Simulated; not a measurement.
Geometry relaxation of FeNF (part 1 of 3)

- system: FeNF (3 atoms in the cell)
- method: DFT PBE, scalar-relativistic, plane waves, PAW, spin-polarised

The structure was made by a generator, so it may or may not be a known phase. Figures and captions count atoms from 1; the log counts them from 0 in places.

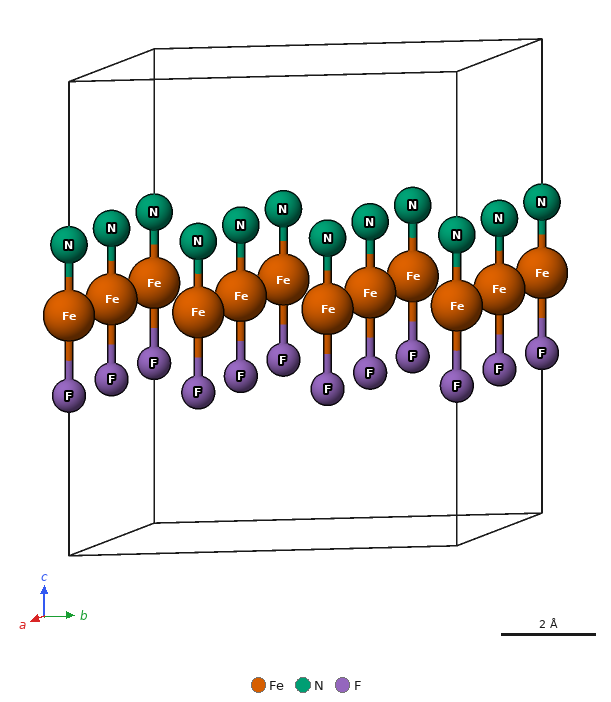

**Figure 1.** The input geometry (ball-and-stick view of the 2 × 3 repeat of the cell, with the vacuum cut short, seen slightly off an axis).

**Input file**
```yaml
crystal:
  lattice:
    - [2.8288723981, 0.0, 0.0]
    - [-1.4144361991, 2.4498753608, 0.0]
    - [0.0, 0.0, 31.57389544]
  atoms:
    - { symbol: Fe, position: [0.0, 0.0, 0.2862903542], spin: 0.94 }
    - { symbol: "N", position: [0.0, 0.0, 0.3348427959], spin: -0.2 }
    - { symbol: F, position: [0.0, 0.0, 0.2313432253] }
  periodic: [true, true, false]
basis:
  ecutwfc: 420
kpoints:
  mp_grid: { grid: [18, 18, 1] }
hamiltonian:
  xc: pbe
scf:
  occupations: { method: gaussian, width: 0.1 }
output:
  forces: true
  stress: true
  eigenvalues: true
  populations: true
  write_density: true
  write_potential: true
  elf: true
  volumetric_format: npy
magnetization:
  spin_polarized: true
relax:
  adjacent_minimum: "off"
  f_tol: 0.01
  max_steps: 80
  cell: { stress_2d_tol: 0.02 }
```

Launch command:
```bash
dft run input.yaml --threads 1 --pin off --max-ram 2560MiB --backend cpu --events-out ev --progress --plain --runs-dir out
```

**What the program printed**
```
Engine: dft, x86_64-unknown-linux-gnu
Pseudopotentials: kind: paw
Pseudopotential: Fe, paw, valence charge 16, recommended cutoff 420 eV (normal), Fe.paw
Pseudopotential: N, paw, valence charge 5, recommended cutoff 420 eV (normal), N.paw
Pseudopotential: F, paw, valence charge 7, recommended cutoff 420 eV (normal), F.paw
Functional definition: PBE
  parameter kappa = 0.804
  parameter beta = 0.06672455060314922
  exchange = pbe_x(kappa = kappa, mu = beta*pi^2/3)
  correlation = pbe_c(beta = beta)
Crystal: 3 atoms, lattice volume = 218.819 Å³
Basis set: ecut = 420 eV, 4317 PW (Γ), exchange–correlation on 40×40×432 points (8 copies of the dense FFT grid, shifted against one another)
Bands: 19, of which v1, the nominal top of the filled ones, is band 14 counted from 1 (13 counted from 0)
Symmetry: 12 space group operations
Space group: P6mm (ITA 183), of the structure as read, at distance tolerance 6.0e-5 Å
Magnetic group: BNS 183.185 (UNI 1415), of the structure as read, at distance tolerance 6.0e-5 Å
k-points: 37 of 324
Non-local potential: Fe, projectors of the file, l = 0: 3, l = 1: 2, l = 2: 3, l = 3: 1
Non-local potential: N, projectors of the file, l = 0: 2, l = 1: 2, l = 2: 1
Non-local potential: F, projectors of the file, l = 0: 2, l = 1: 2, l = 2: 1
PAW form: soft (Blöchl's): semilocal exchange-correlation on the pseudo side does not see the compensation charge
PAW one-centre angular grid: Fe, 590 points (default); XC on 64 Gauss nodes
PAW one-centre angular grid: N, 110 points (default); XC on 64 Gauss nodes
PAW one-centre angular grid: F, 110 points (default); XC on 64 Gauss nodes
Initial density: superposition of atomic densities (neutral atoms: chi_scale 0, normalization atom)
Starting moments: Σ|m| = 1.14 μB on 2 of 3 sites
Initial wavefunctions: pseudopotential atomic-orbital guess
Functional: x = pbe(κ = 0.804, μ = 0.2195149727645171), c = pbe(β = 0.06672455060314922)
SCF iter   1: F=—  HF=-5669.111859 eV  |F-HF|=—  |Δ(HF+E_count)|=         —  Δρ=3.44e-2 (↑3.44e-2 ↓3.31e-2)  dr2=8.33e0  dr2_m=6.83e-2  M=0.680 μB ∫|m|=1.112 μB  β_m=0.30  ethr=3.10e-3  ⟨swp⟩=10.6  Hψ=10246  notcnv=0
Mixer restart at iter 1: flushing history
preconditioner: auto → LDOS  [metal: Δε(μ)=0.033 eV  Ē_g=9.189 eV  σ=0.100 eV  W_gap=0.19  n_scr=18 (ndim 8)  ℏωp=10.7 eV  f_vac=0.800  D(μ)=1.28/eV (n_scr^D=10)]
spin=Collinear: LDOS preconditioning applied to the charge; magnetization (m = ρ↑ − ρ↓) channel mixes plain (no charge-response kernel on spin).
SCF iter   2: F=—  HF=-5668.460737 eV  |F-HF|=—  |Δ(HF+E_count)|=   6.51e-1  Δρ=1.62e-2 (↑1.62e-2 ↓1.59e-2)  dr2=1.91e0  dr2_m=6.55e-2  M=0.739 μB ∫|m|=1.168 μB  β_m=0.43  ethr=3.10e-3  ⟨swp⟩=2.8  Hψ=3222  notcnv=0  defer=41
SCF iter   3: F=—  HF=-5669.008114 eV  |F-HF|=—  |Δ(HF+E_count)|=   5.47e-1  Δρ=5.64e-3 (↑5.18e-3 ↓5.64e-3)  dr2=2.29e-1  dr2_m=1.38e-2  M=0.744 μB ∫|m|=1.195 μB  β_m=0.45  ethr=3.10e-3  ⟨swp⟩=3.6  Hψ=3349  notcnv=0  defer=42
SCF iter   4: F=—  HF=-5669.164161 eV  |F-HF|=—  |Δ(HF+E_count)|=         —  Δρ=3.18e-3 (↑3.18e-3 ↓2.96e-3)  dr2=1.44e-2  dr2_m=1.23e-2  M=0.746 μB ∫|m|=1.275 μB  β_m=0.45  ethr=8.18e-4  ⟨swp⟩=3.0  Hψ=2168  notcnv=0  defer=42
SCF iter   5: F=—  HF=-5669.225854 eV  |F-HF|=—  |Δ(HF+E_count)|=   6.17e-2  Δρ=1.93e-3 (↑1.93e-3 ↓1.91e-3)  dr2=4.28e-3  dr2_m=5.38e-3  M=0.743 μB ∫|m|=1.292 μB  β_m=0.67  ethr=5.14e-5  ⟨swp⟩=3.4  Hψ=3566  notcnv=0  defer=40
SCF iter   6: F=—  HF=-5669.254565 eV  |F-HF|=—  |Δ(HF+E_count)|=   2.87e-2  Δρ=6.34e-4 (↑4.48e-4 ↓6.34e-4)  dr2=1.87e-3  dr2_m=1.75e-4  M=0.733 μB ∫|m|=1.302 μB  β_m=0.67  ethr=1.53e-5  ⟨swp⟩=3.1  Hψ=3225  notcnv=0  defer=40
SCF iter   7: F=—  HF=-5669.255223 eV  |F-HF|=—  |Δ(HF+E_count)|=   6.58e-4  Δρ=2.50e-4 (↑2.50e-4 ↓1.56e-4)  dr2=1.79e-4  dr2_m=7.05e-5  M=0.733 μB ∫|m|=1.310 μB  β_m=0.81  ethr=6.69e-6  ⟨swp⟩=2.7  Hψ=2385  notcnv=0  defer=40
SCF iter   8: F=—  HF=-5669.255356 eV  |F-HF|=—  |Δ(HF+E_count)|=   1.33e-4  Δρ=9.05e-5 (↑9.05e-5 ↓7.22e-5)  dr2=1.36e-5  dr2_m=1.06e-5  M=0.733 μB ∫|m|=1.315 μB  β_m=0.80  ethr=6.38e-7  ⟨swp⟩=3.0  Hψ=2730  notcnv=0  defer=40
SCF iter   9: F=—  HF=-5669.255965 eV  |F-HF|=—  |Δ(HF+E_count)|=   6.09e-4  Δρ=4.01e-5 (↑1.65e-5 ↓4.01e-5)  dr2=4.97e-6  dr2_m=6.24e-7  M=0.733 μB ∫|m|=1.316 μB  β_m=0.90  ethr=4.85e-8  ⟨swp⟩=2.9  Hψ=2878  notcnv=0  defer=40
SCF iter  10: F=—  HF=-5669.255975 eV  |F-HF|=—  |Δ(HF+E_count)|=   1.04e-5  Δρ=2.48e-5 (↑2.48e-5 ↓9.35e-6)  dr2=1.96e-6  dr2_m=1.96e-7  M=0.733 μB ∫|m|=1.317 μB  β_m=0.72  ethr=1.78e-8  ⟨swp⟩=3.0  Hψ=2937  notcnv=0  defer=40
SCF iter  11: F=—  HF=-5669.255975 eV  |F-HF|=—  |Δ(HF+E_count)|=   6.00e-7  Δρ=9.98e-6 (↑9.98e-6 ↓4.40e-6)  dr2=2.13e-7  dr2_m=5.83e-8  M=0.733 μB ∫|m|=1.318 μB  β_m=0.62  ethr=7.01e-9  ⟨swp⟩=2.8  Hψ=2511  notcnv=0  defer=40
SCF iter  12: F=—  HF=-5669.255975 eV  |F-HF|=—  |Δ(HF+E_count)|=   8.17e-8  Δρ=3.58e-6 (↑3.58e-6 ↓1.71e-6)  dr2=2.49e-8  dr2_m=6.62e-9  M=0.733 μB ∫|m|=1.318 μB  β_m=0.71  ethr=7.59e-10  ⟨swp⟩=2.8  Hψ=2622  notcnv=0  defer=40
SCF iter  13: F=—  HF=-5669.255975 eV  |F-HF|=—  |Δ(HF+E_count)|=   4.26e-7  Δρ=1.01e-6 (↑1.01e-6 ↓6.26e-7)  dr2=1.77e-9  dr2_m=7.56e-10  M=0.733 μB ∫|m|=1.318 μB  β_m=0.74  ethr=8.88e-11  ⟨swp⟩=2.9  Hψ=2589  notcnv=0  defer=40
SCF iter  14: F=-5669.255975 eV  HF=-5669.255975 eV  |F-HF|=6.15e-10  |Δ(HF+E_count)|=   5.32e-8  Δρ=5.65e-7 (↑5.11e-7 ↓5.65e-7)  dr2=4.51e-9  dr2_m=5.22e-11  M=0.733 μB ∫|m|=1.318 μB  ethr=6.33e-12  ⟨swp⟩=16.5  Hψ=12789  notcnv=0
SCF 1 converged in 14 iterations: F = -5669.255975 eV  dr2 = 4.51e-9
  greatest PAW one-centre occupation: 1.000 electrons in one spin orbital (limit 2), on the Fe atom at site 0 (counted from 0), in its partial waves of l = 0
relax step   1: F+E_penalty+E_count = -5669.25597542 eV  Δ(F+E_penalty+E_count) = +0.000e0 eV  max|allowed force component| = 6.781e-2 eV/Å  Δτ_max = 0.0000 Å  P = -0.191 N/m  Ω = 218.819 Å³  fix = [c, alpha, beta]  reactions: c -0.000 N/m  (14 SCF iters, dr2 threshold 1.00e-7 eV, accepted)
Crystal: 3 atoms, lattice volume = 218.142 Å³
Basis set: ecut = 420 eV, 4305 PW (Γ), exchange–correlation on 40×40×432 points (8 copies of the dense FFT grid, shifted against one another)
Initial density: handed on by an earlier stage of this run
Starting moments: Σ|m| = 1.14 μB on 2 of 3 sites; this step starts from the density that it was given
Initial wavefunctions: those handed on with the density
iter 1 solved again at ethr=3.72e-7 eV; its pass at ethr=3.10e-3 eV (dr2=1.04e-4 eV) is discarded
SCF iter   1: F=—  HF=-5669.256647 eV  |F-HF|=—  |Δ(HF+E_count)|=         —  Δρ=2.09e-4 (↑2.09e-4 ↓7.72e-5)  dr2=1.07e-4  dr2_m=1.30e-5  M=0.732 μB ∫|m|=1.313 μB  β_m=0.65  ethr=3.72e-7  ⟨swp⟩=3.8  Hψ=9848  notcnv=0
preconditioner: auto → LDOS  [metal: Δε(μ)=0.045 eV  Ē_g=9.782 eV  σ=0.100 eV  W_gap=0.25  n_scr=16 (ndim 8)  ℏωp=11.2 eV  f_vac=0.805  D(μ)=1.47/eV (n_scr^D=10)]
spin=Collinear: LDOS preconditioning applied to the charge; magnetization (m = ρ↑ − ρ↓) channel mixes plain (no charge-response kernel on spin).
SCF iter   2: F=—  HF=-5669.256613 eV  |F-HF|=—  |Δ(HF+E_count)|=   3.33e-5  Δρ=6.80e-5 (↑3.79e-5 ↓6.80e-5)  dr2=2.40e-5  dr2_m=1.10e-6  M=0.732 μB ∫|m|=1.314 μB  β_m=0.44  ethr=3.72e-7  ⟨swp⟩=2.6  Hψ=2418  notcnv=0
SCF iter   3: F=—  HF=-5669.256619 eV  |F-HF|=—  |Δ(HF+E_count)|=   5.35e-6  Δρ=4.78e-5 (↑4.78e-5 ↓2.30e-5)  dr2=2.80e-6  dr2_m=1.97e-6  M=0.732 μB ∫|m|=1.313 μB  β_m=0.52  ethr=8.57e-8  ⟨swp⟩=3.2  Hψ=2733  notcnv=0
SCF iter   4: F=—  HF=-5669.256627 eV  |F-HF|=—  |Δ(HF+E_count)|=   8.13e-6  Δρ=2.09e-5 (↑2.09e-5 ↓1.50e-5)  dr2=6.75e-7  dr2_m=5.25e-7  M=0.732 μB ∫|m|=1.313 μB  β_m=0.68  ethr=1.00e-8  ⟨swp⟩=2.0  Hψ=1903  notcnv=0
SCF iter   5: F=—  HF=-5669.256630 eV  |F-HF|=—  |Δ(HF+E_count)|=   3.35e-6  Δρ=5.87e-6 (↑3.16e-6 ↓5.87e-6)  dr2=2.73e-8  dr2_m=3.39e-8  M=0.732 μB ∫|m|=1.312 μB  β_m=0.70  ethr=2.41e-9  ⟨swp⟩=2.7  Hψ=2373  notcnv=0
SCF iter   6: F=-5669.256630 eV  HF=-5669.256630 eV  |F-HF|=1.24e-7  |Δ(HF+E_count)|=   6.09e-8  Δρ=2.25e-6 (↑2.25e-6 ↓1.05e-6)  dr2=2.89e-8  dr2_m=1.11e-9  M=0.732 μB ∫|m|=1.312 μB  ethr=9.74e-11  ⟨swp⟩=14.3  Hψ=14469  notcnv=0
SCF 2 converged in 6 iterations: F = -5669.256630 eV  dr2 = 2.89e-8
  Residual-converged pass: ⟨swp⟩=1.1  Hψ=1708  notcnv=0  max |occ|·‖R‖ = 7.1e-9 eV (tolerance 1.0e-8 eV)  dr2=2.89e-8  dr2_m=1.11e-9  dr2_onsite=3.74e-9  max |Δocc| = 4.3e-12
relax step   2: F+E_penalty+E_count = -5669.25663026 eV  Δ(F+E_penalty+E_count) = -6.548e-4 eV  max|allowed force component| = 3.462e-2 eV/Å  Δτ_max = 0.0005 Å  P = -0.081 N/m  Ω = 218.142 Å³  energy of the carried Pulay correction = +4.390e-4 eV  fix = [c, alpha, beta]  reactions: c -0.000 N/m  (6 SCF iters, dr2 threshold 2.87e-7 eV, accepted)
Crystal: 3 atoms, lattice volume = 217.636 Å³
Basis set: ecut = 420 eV, 4281 PW (Γ), exchange–correlation on 40×40×432 points (8 copies of the dense FFT grid, shifted against one another)
iter 1 solved again at ethr=2.51e-7 eV; its pass at ethr=3.10e-3 eV (dr2=7.03e-5 eV) is discarded
SCF iter   1: F=—  HF=-5669.257018 eV  |F-HF|=—  |Δ(HF+E_count)|=         —  Δρ=1.71e-4 (↑1.71e-4 ↓6.11e-5)  dr2=7.12e-5  dr2_m=9.43e-6  M=0.731 μB ∫|m|=1.308 μB  β_m=0.65  ethr=2.51e-7  ⟨swp⟩=3.1  Hψ=9375  notcnv=0
preconditioner: auto → LDOS  [metal: Δε(μ)=0.046 eV  Ē_g=9.789 eV  σ=0.100 eV  W_gap=0.25  n_scr=16 (ndim 8)  ℏωp=11.3 eV  f_vac=0.805  D(μ)=1.47/eV (n_scr^D=10)]
spin=Collinear: LDOS preconditioning applied to the charge; magnetization (m = ρ↑ − ρ↓) channel mixes plain (no charge-response kernel on spin).
SCF iter   2: F=—  HF=-5669.256996 eV  |F-HF|=—  |Δ(HF+E_count)|=   2.21e-5  Δρ=5.71e-5 (↑2.87e-5 ↓5.71e-5)  dr2=1.54e-5  dr2_m=1.07e-6  M=0.730 μB ∫|m|=1.309 μB  β_m=0.45  ethr=2.51e-7  ⟨swp⟩=2.6  Hψ=2449  notcnv=0
SCF iter   3: F=—  HF=-5669.257001 eV  |F-HF|=—  |Δ(HF+E_count)|=   4.83e-6  Δρ=4.20e-5 (↑4.20e-5 ↓1.97e-5)  dr2=1.96e-6  dr2_m=1.58e-6  M=0.730 μB ∫|m|=1.308 μB  β_m=0.53  ethr=5.49e-8  ⟨swp⟩=3.2  Hψ=2719  notcnv=0
SCF iter   4: F=—  HF=-5669.257008 eV  |F-HF|=—  |Δ(HF+E_count)|=   6.89e-6  Δρ=2.07e-5 (↑2.07e-5 ↓1.36e-5)  dr2=6.94e-7  dr2_m=4.76e-7  M=0.730 μB ∫|m|=1.308 μB  β_m=0.69  ethr=7.00e-9  ⟨swp⟩=2.0  Hψ=1918  notcnv=0
SCF iter   5: F=—  HF=-5669.257011 eV  |F-HF|=—  |Δ(HF+E_count)|=   2.47e-6  Δρ=5.91e-6 (↑2.86e-6 ↓5.91e-6)  dr2=3.37e-8  dr2_m=3.25e-8  M=0.730 μB ∫|m|=1.307 μB  β_m=0.69  ethr=2.48e-9  ⟨swp⟩=2.5  Hψ=2174  notcnv=0
SCF iter   6: F=-5669.257011 eV  HF=-5669.257011 eV  |F-HF|=1.49e-7  |Δ(HF+E_count)|=   4.38e-9  Δρ=1.10e-6 (↑1.10e-6 ↓8.64e-7)  dr2=1.47e-9  dr2_m=1.23e-9  M=0.730 μB ∫|m|=1.307 μB  ethr=1.20e-10  ⟨swp⟩=13.9  Hψ=14101  notcnv=0
SCF 3 converged in 6 iterations: F = -5669.257011 eV  dr2 = 1.47e-9
  Residual-converged pass: ⟨swp⟩=1.1  Hψ=1713  notcnv=0  max |occ|·‖R‖ = 7.1e-9 eV (tolerance 1.0e-8 eV)  dr2=1.47e-9  dr2_m=1.23e-9  dr2_onsite=1.06e-9  max |Δocc| = 9.6e-12
relax step   3: F+E_penalty+E_count = -5669.25701065 eV  Δ(F+E_penalty+E_count) = -3.804e-4 eV  max|allowed force component| = 3.813e-3 eV/Å  Δτ_max = 0.0005 Å  P = +0.002 N/m  Ω = 217.636 Å³  energy of the carried Pulay correction = +7.678e-4 eV  fix = [c, alpha, beta]  reactions: c +0.000 N/m  (6 SCF iters, dr2 threshold 7.49e-8 eV, accepted)
Initial wavefunctions: pseudopotential atomic-orbital guess (no wavefunctions were taken with the density)
iter 1 solved again at ethr=6.17e-6 eV; its pass at ethr=3.10e-3 eV (dr2=1.73e-3 eV) is discarded
```

Time and hardware: the PBE cell relaxation behind this (3 atoms in its input) took 9.8 min of wall time on one thread of Intel Xeon at 2.5 GHz (Skylake/Cascade Lake), with a peak memory of 0.65 GiB. The host was shared, so the time is rough. The program was a development build.
